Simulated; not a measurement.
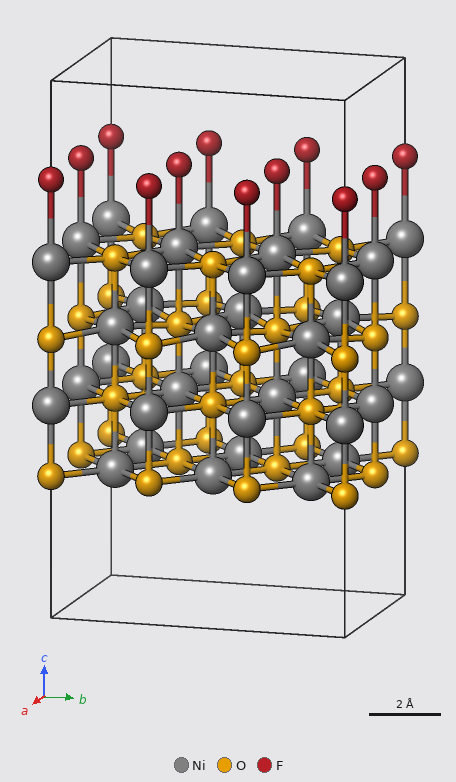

Fig. 1: The structure (ball-and-stick view of the 2 × 3 repeat of the cell, with the vacuum cut short, seen slightly off an axis). An atom can appear more than once, as a periodic image.

Run report: Ni$_{4}$O$_{4}$F, single-point calculation (part 1 of 2)

- system: Ni$_{4}$O$_{4}$F (slab, 9 atoms in the cell)
- method: DFT PBEsol, scalar-relativistic, plane waves, PAW, spin-polarised

The structure derives from an entry of the Crystallography Open Database. It belongs to a series of runs on one base structure; here: F lifted by +0.70 A from its best place. Figures and captions count atoms from 1; the log counts them from 0 in places.

**Input**
```yaml
crystal:
  lattice:
    - [2.9105323064, 0.0, 0.0]
    - [0.0, 2.9105323064, 0.0]
    - [0.0, 0.0, 25.1741713921]
  atoms:
    - { symbol: Ni, position: [0.5, 0.5, 0.3376476575], spin: 1.31 }
    - { symbol: O, position: [0.0, 0.0, 0.3376476575] }
    - { symbol: Ni, position: [0.0, 0.0, 0.4194003833], spin: -0.47 }
    - { symbol: O, position: [0.5, 0.5, 0.4194003833] }
    - { symbol: Ni, position: [0.5, 0.5, 0.5023983373], spin: -1.27 }
    - { symbol: O, position: [0.0, 0.0, 0.4959982122], spin: -0.14 }
    - { symbol: Ni, position: [0.0, 0.0, 0.5851817103], spin: 1.12 }
    - { symbol: O, position: [0.5, 0.5, 0.5814362893] }
    - { symbol: F, position: [0.0, 0.0, 0.6807826566], spin: 1.0 }
basis:
  ecutwfc: 420
kpoints:
  mp_grid: { grid: [10, 10, 1] }
hamiltonian:
  xc: pbesol
scf:
  occupations: { method: gaussian, width: 0.1 }
output:
  forces: true
  stress: true
  eigenvalues: true
  populations: true
  write_density: true
  write_potential: true
  elf: true
  volumetric_format: npy
magnetization:
  spin_polarized: true
efield:
  axis: 3
  dipole_correction: true
  ramp_width: 0.04
```

Machine: 4 threads of AMD EPYC (Zen 3), 192 GiB of memory available, shared host.

Run as:
```bash
dft run input.yaml --threads 4 --pin off --max-ram 10240MiB --backend cpu --events-out ev --progress --plain --runs-dir out
```

**Log**
```
Engine: dft, x86_64-unknown-linux-gnu
Pseudopotentials: kind: paw
Pseudopotential: Ni, paw, valence charge 18, recommended cutoff 420 eV (normal), Ni.paw
Pseudopotential: O, paw, valence charge 6, recommended cutoff 420 eV (normal), O.paw
Pseudopotential: F, paw, valence charge 7, recommended cutoff 420 eV (normal), F.paw
Functional definition: PBEsol
  exchange = pbesol_x
  correlation = pbesol_c
Crystal: 9 atoms, lattice volume = 213.255 Å³
Basis set: ecut = 420 eV, 4129 PW (Γ), exchange–correlation on 40×40×360 points (8 copies of the dense FFT grid, shifted against one another)
Bands: 65, of which v1, the nominal top of the filled ones, is band 52 counted from 1 (51 counted from 0)
Symmetry: 8 space group operations
k-points: 21 of 100
Non-local potential: Ni, projectors of the file, l = 0: 3, l = 1: 2, l = 2: 3, l = 3: 1
Non-local potential: O, projectors of the file, l = 0: 2, l = 1: 2, l = 2: 1
Non-local potential: F, projectors of the file, l = 0: 2, l = 1: 2, l = 2: 1
PAW form: soft (Blöchl's): semilocal exchange-correlation on the pseudo side does not see the compensation charge
PAW frozen core: Ni, regenerated for the run's functional, and the local potential with it (the file was generated under x = pbe(κ = 0.804, μ = 0.2195149727645171), c = pbe(β = 0.06672455060314922))
PAW frozen core: O, regenerated for the run's functional, and the local potential with it (the file was generated under x = pbe(κ = 0.804, μ = 0.2195149727645171), c = pbe(β = 0.06672455060314922))
PAW frozen core: F, regenerated for the run's functional, and the local potential with it (the file was generated under x = pbe(κ = 0.804, μ = 0.2195149727645171), c = pbe(β = 0.06672455060314922))
PAW one-centre angular grid: Ni, 590 points (default); XC on 64 Gauss nodes
PAW one-centre angular grid: O, 110 points (default); XC on 64 Gauss nodes
PAW one-centre angular grid: F, 110 points (default); XC on 64 Gauss nodes
Initial density: superposition of atomic densities (neutral atoms: chi_scale 0, normalization atom)
Starting moments: Σ|m| = 5.31 μB on 6 of 9 sites
Initial wavefunctions: pseudopotential atomic-orbital guess
Functional: x = pbesol(κ = 0.804, μ = 0.12345679012345678), c = pbesol(β = 0.046)
SCF iter   1: F=—  HF=-26252.588487 eV  |F-HF|=—  |Δ(HF+E_count)|=         —  Δρ=8.01e-2 (↑7.48e-2 ↓8.01e-2)  dr2=2.57e1  dr2_m=8.01e0  M=0.769 μB ∫|m|=7.219 μB  β_m=0.58  ethr=3.10e-3  p=-0.000 e·Å  D=-3.06e-6 V/Å  ΔV_dip=0.00 eV  dr2_dipole=6.60e0  V_vac-E_F(+/−)=6.97/6.97 eV  ⟨swp⟩=7.0  Hψ=11268  notcnv=0  defer=83
Mixer restart at iter 1: flushing history
efield: sawtooth ramp at fractional position 0.9892 (placed from the atoms, in the widest stretch of the axis that holds none; the zero of the levels goes with the place), width 0.0400; the density the first Hamiltonian is built on has a dipole p = -0.000 e·Å; the dipole correction subtracts the counter field D = -3.06e-6 V/Å, which shifts the + side's vacuum level by +0.00 eV against the − side's; the planar-averaged density in the ramp window peaks in size at 2.0e-5 e/Å³
preconditioner: auto → LDOS  [metal: Δε(μ)=0.010 eV  Ē_g=11.062 eV  σ=0.100 eV  W_gap=0.05  n_scr=54 (ndim 8)  ℏωp=21.4 eV  f_vac=0.569  D(μ)=14.81/eV (n_scr^D=180)]
spin=Collinear: LDOS preconditioning applied to the charge; magnetization (m = ρ↑ − ρ↓) channel mixes plain (no charge-response kernel on spin).
SCF iter   2: F=—  HF=-26253.556069 eV  |F-HF|=—  |Δ(HF+E_count)|=   9.68e-1  Δρ=3.90e-2 (↑3.90e-2 ↓3.82e-2)  dr2=1.25e1  dr2_m=8.71e-1  M=0.971 μB ∫|m|=6.981 μB  β_m=0.40  ethr=3.10e-3  p=-0.139 e·Å  D=-1.18e-1 V/Å  ΔV_dip=2.98 eV  dr2_dipole=2.38e0  V_vac-E_F(+/−)=8.25/5.27 eV  ⟨swp⟩=2.4  Hψ=4608  notcnv=0  defer=288
density mixer auto → msr1: a metal under ldos (density of states about μ 3.37 of a free-electron gas's, 54 screened modes)
SCF iter   3: F=—  HF=-26254.145044 eV  |F-HF|=—  |Δ(HF+E_count)|=   5.89e-1  Δρ=2.47e-2 (↑2.47e-2 ↓2.40e-2)  dr2=2.39e0  dr2_m=6.87e-1  M=0.881 μB ∫|m|=6.713 μB  β_m=0.63  ethr=3.10e-3  p=-0.261 e·Å  D=-2.21e-1 V/Å  ΔV_dip=5.57 eV  dr2_dipole=5.38e-2  V_vac-E_F(+/−)=9.81/4.24 eV  ⟨swp⟩=2.5  Hψ=3725  notcnv=0  defer=286
SCF iter   4: F=—  HF=-26254.562519 eV  |F-HF|=—  |Δ(HF+E_count)|=   4.17e-1  Δρ=1.39e-2 (↑1.39e-2 ↓1.05e-2)  dr2=5.93e-1  dr2_m=1.02e-1  M=0.812 μB ∫|m|=6.477 μB  β_m=0.60  ethr=2.32e-3  p=-0.288 e·Å  D=-2.45e-1 V/Å  ΔV_dip=6.16 eV  dr2_dipole=1.86e-2  V_vac-E_F(+/−)=10.37/4.21 eV  ⟨swp⟩=2.3  Hψ=4288  notcnv=0  defer=283
SCF iter   5: F=—  HF=-26254.417394 eV  |F-HF|=—  |Δ(HF+E_count)|=   1.45e-1  Δρ=5.55e-3 (↑5.55e-3 ↓4.06e-3)  dr2=2.49e-2  dr2_m=3.64e-2  M=0.935 μB ∫|m|=6.221 μB  β_m=0.61  ethr=5.76e-4  p=-0.276 e·Å  D=-2.34e-1 V/Å  ΔV_dip=5.90 eV  dr2_dipole=2.04e-6  V_vac-E_F(+/−)=10.44/4.54 eV  ⟨swp⟩=3.2  Hψ=5475  notcnv=0  defer=259
SCF iter   6: F=—  HF=-26254.416537 eV  |F-HF|=—  |Δ(HF+E_count)|=   8.57e-4  Δρ=2.64e-3 (↑1.92e-3 ↓2.64e-3)  dr2=1.54e-2  dr2_m=7.12e-3  M=0.940 μB ∫|m|=6.216 μB  β_m=0.80  ethr=2.41e-5  p=-0.275 e·Å  D=-2.33e-1 V/Å  ΔV_dip=5.87 eV  dr2_dipole=2.92e-3  V_vac-E_F(+/−)=10.30/4.43 eV  ⟨swp⟩=2.7  Hψ=5699  notcnv=0  defer=257
SCF iter   7: F=—  HF=-26254.418519 eV  |F-HF|=—  |Δ(HF+E_count)|=   1.98e-3  Δρ=1.64e-3 (↑1.64e-3 ↓1.36e-3)  dr2=2.96e-3  dr2_m=3.82e-3  M=1.017 μB ∫|m|=6.116 μB  β_m=0.89  ethr=1.49e-5  p=-0.276 e·Å  D=-2.34e-1 V/Å  ΔV_dip=5.89 eV  dr2_dipole=6.11e-4  V_vac-E_F(+/−)=10.27/4.38 eV  ⟨swp⟩=2.3  Hψ=4105  notcnv=0  defer=257
SCF iter   8: F=—  HF=-26254.418535 eV  |F-HF|=—  |Δ(HF+E_count)|=         —  Δρ=1.08e-3 (↑1.08e-3 ↓9.00e-4)  dr2=5.59e-4  dr2_m=1.80e-3  M=1.051 μB ∫|m|=6.090 μB  β_m=0.89  ethr=2.87e-6  p=-0.278 e·Å  D=-2.36e-1 V/Å  ΔV_dip=5.93 eV  dr2_dipole=1.08e-4  V_vac-E_F(+/−)=10.28/4.35 eV  ⟨swp⟩=2.1  Hψ=4215  notcnv=0  defer=257
SCF iter   9: F=—  HF=-26254.418709 eV  |F-HF|=—  |Δ(HF+E_count)|=   1.73e-4  Δρ=9.30e-4 (↑9.30e-4 ↓9.20e-4)  dr2=3.25e-4  dr2_m=1.60e-3  M=1.084 μB ∫|m|=6.061 μB  β_m=0.38  ethr=5.43e-7  p=-0.278 e·Å  D=-2.36e-1 V/Å  ΔV_dip=5.94 eV  dr2_dipole=7.34e-5  V_vac-E_F(+/−)=10.29/4.35 eV  ⟨swp⟩=2.3  Hψ=4658  notcnv=0  defer=257
SCF iter  10: F=—  HF=-26254.418878 eV  |F-HF|=—  |Δ(HF+E_count)|=         —  Δρ=1.03e-3 (↑1.03e-3 ↓7.54e-4)  dr2=5.18e-4  dr2_m=1.50e-3  M=1.112 μB ∫|m|=6.034 μB  β_m=0.94  ethr=3.15e-7  p=-0.278 e·Å  D=-2.36e-1 V/Å  ΔV_dip=5.93 eV  dr2_dipole=1.45e-4  V_vac-E_F(+/−)=10.28/4.34 eV  ⟨swp⟩=2.3  Hψ=4975  notcnv=0  defer=257
Mixer restart at iter 10: flushing history
SCF iter  11: F=—  HF=-26254.419090 eV  |F-HF|=—  |Δ(HF+E_count)|=   2.11e-4  Δρ=1.05e-3 (↑9.51e-4 ↓1.05e-3)  dr2=2.23e-4  dr2_m=1.86e-3  M=1.145 μB ∫|m|=6.004 μB  β_m=0.97  ethr=3.15e-7  p=-0.278 e·Å  D=-2.36e-1 V/Å  ΔV_dip=5.95 eV  dr2_dipole=2.43e-5  V_vac-E_F(+/−)=10.28/4.34 eV  ⟨swp⟩=2.7  Hψ=5189  notcnv=0  defer=257
SCF iter  12: F=—  HF=-26254.419294 eV  |F-HF|=—  |Δ(HF+E_count)|=         —  Δρ=1.27e-3 (↑1.27e-3 ↓1.11e-3)  dr2=1.10e-4  dr2_m=2.72e-3  M=1.167 μB ∫|m|=5.985 μB  β_m=0.97  ethr=2.17e-7  p=-0.279 e·Å  D=-2.36e-1 V/Å  ΔV_dip=5.95 eV  dr2_dipole=3.13e-6  V_vac-E_F(+/−)=10.28/4.33 eV  ⟨swp⟩=2.6  Hψ=4843  notcnv=0  defer=257
Mixer restart at iter 12: flushing history
SCF iter  13: F=—  HF=-26254.420011 eV  |F-HF|=—  |Δ(HF+E_count)|=         —  Δρ=1.81e-3 (↑1.81e-3 ↓1.68e-3)  dr2=2.13e-4  dr2_m=5.87e-3  M=1.222 μB ∫|m|=5.934 μB  β_m=0.97  ethr=1.07e-7  p=-0.279 e·Å  D=-2.37e-1 V/Å  ΔV_dip=5.96 eV  dr2_dipole=3.25e-5  V_vac-E_F(+/−)=10.28/4.32 eV  ⟨swp⟩=2.5  Hψ=4909  notcnv=0  defer=257
Mixer restart at iter 13: flushing history
SCF iter  14: F=—  HF=-26254.421690 eV  |F-HF|=—  |Δ(HF+E_count)|=         —  Δρ=2.79e-3 (↑2.79e-3 ↓2.55e-3)  dr2=3.78e-4  dr2_m=1.38e-2  M=1.304 μB ∫|m|=5.859 μB  β_m=0.97  ethr=1.07e-7  p=-0.279 e·Å  D=-2.37e-1 V/Å  ΔV_dip=5.96 eV  dr2_dipole=4.52e-5  V_vac-E_F(+/−)=10.27/4.31 eV  ⟨swp⟩=2.8  Hψ=5512  notcnv=0  defer=257
Mixer restart at iter 14: flushing history
SCF iter  15: F=—  HF=-26254.425990 eV  |F-HF|=—  |Δ(HF+E_count)|=         —  Δρ=4.41e-3 (↑4.41e-3 ↓4.21e-3)  dr2=7.25e-4  dr2_m=3.60e-2  M=1.437 μB ∫|m|=5.738 μB  β_m=0.97  ethr=1.07e-7  p=-0.280 e·Å  D=-2.37e-1 V/Å  ΔV_dip=5.97 eV  dr2_dipole=1.37e-4  V_vac-E_F(+/−)=10.27/4.30 eV  ⟨swp⟩=3.0  Hψ=5987  notcnv=0  defer=250
Mixer restart at iter 15: flushing history
SCF iter  16: F=—  HF=-26254.433356 eV  |F-HF|=—  |Δ(HF+E_count)|=         —  Δρ=5.72e-3 (↑5.72e-3 ↓5.38e-3)  dr2=6.05e-4  dr2_m=6.00e-2  M=1.598 μB ∫|m|=5.590 μB  β_m=0.97  ethr=1.07e-7  p=-0.280 e·Å  D=-2.38e-1 V/Å  ΔV_dip=5.98 eV  dr2_dipole=4.72e-6  V_vac-E_F(+/−)=10.27/4.29 eV  ⟨swp⟩=3.1  Hψ=6138  notcnv=0  defer=248
Mixer restart at iter 16: flushing history
SCF iter  17: F=—  HF=-26254.434692 eV  |F-HF|=—  |Δ(HF+E_count)|=   1.34e-3  Δρ=3.80e-3 (↑3.80e-3 ↓3.57e-3)  dr2=4.41e-4  dr2_m=2.63e-2  M=1.687 μB ∫|m|=5.502 μB  β_m=0.54  ethr=1.07e-7  p=-0.281 e·Å  D=-2.38e-1 V/Å  ΔV_dip=5.99 eV  dr2_dipole=2.04e-5  V_vac-E_F(+/−)=10.27/4.28 eV  ⟨swp⟩=3.3  Hψ=6655  notcnv=0  defer=247
SCF iter  18: F=—  HF=-26254.434506 eV  |F-HF|=—  |Δ(HF+E_count)|=   1.86e-4  Δρ=1.22e-3 (↑1.22e-3 ↓9.68e-4)  dr2=2.40e-3  dr2_m=1.64e-3  M=1.740 μB ∫|m|=5.440 μB  β_m=0.71  ethr=1.07e-7  p=-0.281 e·Å  D=-2.38e-1 V/Å  ΔV_dip=5.99 eV  dr2_dipole=2.38e-4  V_vac-E_F(+/−)=10.26/4.27 eV  ⟨swp⟩=3.3  Hψ=6958  notcnv=0  defer=245
SCF iter  19: F=—  HF=-26254.434138 eV  |F-HF|=—  |Δ(HF+E_count)|=   3.69e-4  Δρ=1.05e-3 (↑1.05e-3 ↓8.98e-4)  dr2=6.06e-5  dr2_m=1.83e-3  M=1.775 μB ∫|m|=5.404 μB  β_m=0.85  ethr=1.07e-7  p=-0.281 e·Å  D=-2.38e-1 V/Å  ΔV_dip=6.00 eV  dr2_dipole=2.33e-6  V_vac-E_F(+/−)=10.26/4.26 eV  ⟨swp⟩=3.0  Hψ=6338  notcnv=0  defer=246
SCF iter  20: F=—  HF=-26254.434042 eV  |F-HF|=—  |Δ(HF+E_count)|=   9.60e-5  Δρ=1.45e-4 (↑1.45e-4 ↓1.03e-4)  dr2=2.00e-5  dr2_m=2.52e-5  M=1.757 μB ∫|m|=5.424 μB  β_m=0.91  ethr=5.89e-8  p=-0.281 e·Å  D=-2.38e-1 V/Å  ΔV_dip=6.00 eV  dr2_dipole=9.21e-8  V_vac-E_F(+/−)=10.27/4.27 eV  ⟨swp⟩=2.9  Hψ=5639  notcnv=0  defer=246
SCF iter  21: F=—  HF=-26254.434047 eV  |F-HF|=—  |Δ(HF+E_count)|=   5.87e-6  Δρ=1.76e-4 (↑1.76e-4 ↓1.47e-4)  dr2=4.49e-6  dr2_m=5.02e-5  M=1.756 μB ∫|m|=5.424 μB  β_m=0.89  ethr=1.94e-8  p=-0.281 e·Å  D=-2.38e-1 V/Å  ΔV_dip=6.00 eV  dr2_dipole=4.79e-7  V_vac-E_F(+/−)=10.26/4.27 eV  ⟨swp⟩=2.0  Hψ=4335  notcnv=0  defer=245
SCF iter  22: F=—  HF=-26254.434048 eV  |F-HF|=—  |Δ(HF+E_count)|=   6.85e-7  Δρ=9.78e-5 (↑8.98e-5 ↓9.78e-5)  dr2=1.68e-6  dr2_m=1.68e-5  M=1.757 μB ∫|m|=5.423 μB  β_m=0.94  ethr=4.36e-9  p=-0.281 e·Å  D=-2.38e-1 V/Å  ΔV_dip=6.00 eV  dr2_dipole=5.58e-7  V_vac-E_F(+/−)=10.26/4.27 eV  ⟨swp⟩=2.7  Hψ=4974  notcnv=0  defer=246
SCF iter  23: F=—  HF=-26254.434049 eV  |F-HF|=—  |Δ(HF+E_count)|=   7.87e-7  Δρ=3.16e-5 (↑3.16e-5 ↓2.06e-5)  dr2=3.10e-6  dr2_m=2.19e-7  M=1.759 μB ∫|m|=5.422 μB  β_m=0.76  ethr=1.63e-9  p=-0.281 e·Å  D=-2.38e-1 V/Å  ΔV_dip=6.00 eV  dr2_dipole=3.80e-8  V_vac-E_F(+/−)=10.26/4.27 eV  ⟨swp⟩=3.0  Hψ=5793  notcnv=0  defer=246
SCF iter  24: F=—  HF=-26254.434048 eV  |F-HF|=—  |Δ(HF+E_count)|=   5.83e-7  Δρ=5.67e-6 (↑5.67e-6 ↓5.06e-6)  dr2=1.31e-7  dr2_m=2.19e-8  M=1.759 μB ∫|m|=5.422 μB  β_m=0.75  ethr=1.63e-9  p=-0.281 e·Å  D=-2.38e-1 V/Å  ΔV_dip=6.00 eV  dr2_dipole=8.20e-10  V_vac-E_F(+/−)=10.26/4.27 eV  ⟨swp⟩=2.1  Hψ=4864  notcnv=0  defer=246
SCF iter  25: F=—  HF=-26254.434048 eV  |F-HF|=—  |Δ(HF+E_count)|=   8.24e-9  Δρ=1.98e-6 (↑1.98e-6 ↓1.83e-6)  dr2=8.89e-9  dr2_m=5.28e-9  M=1.759 μB ∫|m|=5.422 μB  β_m=0.85  ethr=1.28e-10  p=-0.281 e·Å  D=-2.38e-1 V/Å  ΔV_dip=6.00 eV  dr2_dipole=1.84e-9  V_vac-E_F(+/−)=10.26/4.27 eV  ⟨swp⟩=2.5  Hψ=4562  notcnv=0  defer=246
SCF iter  26: F=-26254.434048 eV  HF=-26254.434048 eV  |F-HF|=5.73e-8  |Δ(HF+E_count)|=   1.20e-8  Δρ=2.84e-6 (↑1.15e-6 ↓2.84e-6)  dr2=4.58e-8  dr2_m=3.71e-9  M=1.759 μB ∫|m|=5.422 μB  ethr=8.63e-12  p=-0.281 e·Å  D=-2.38e-1 V/Å  ΔV_dip=6.00 eV  dr2_dipole=1.65e-8  V_vac-E_F(+/−)=10.26/4.27 eV  ⟨swp⟩=21.7  Hψ=26782  notcnv=0
SCF 1 converged in 26 iterations: F = -26254.434048 eV  dr2 = 4.58e-8
  greatest PAW one-centre occupation: 1.002 electrons in one spin orbital (limit 2), on the Ni atom at site 0 (counted from 0), in its partial waves of l = 1
Initial density: read from a saved state, or passed on in memory by an earlier SCF of this step, an earlier step, the calling program or the single point that the run made first
Starting moments: Σ|m| = 5.31 μB on 6 of 9 sites; this step starts from the density that it was given
Initial wavefunctions: those read from a saved state, or passed on in memory by an earlier step or the calling program
iter 1 solved again at ethr=4.44e-11 eV; its pass at ethr=9.71e-7 eV (dr2=4.58e-8 eV) is discarded
```

The PBEsol single point behind this (9 atoms in its input) needed 96 s on 4 threads of AMD EPYC 7R43 (Zen 3). The machine was shared with other jobs. The program was a development build.
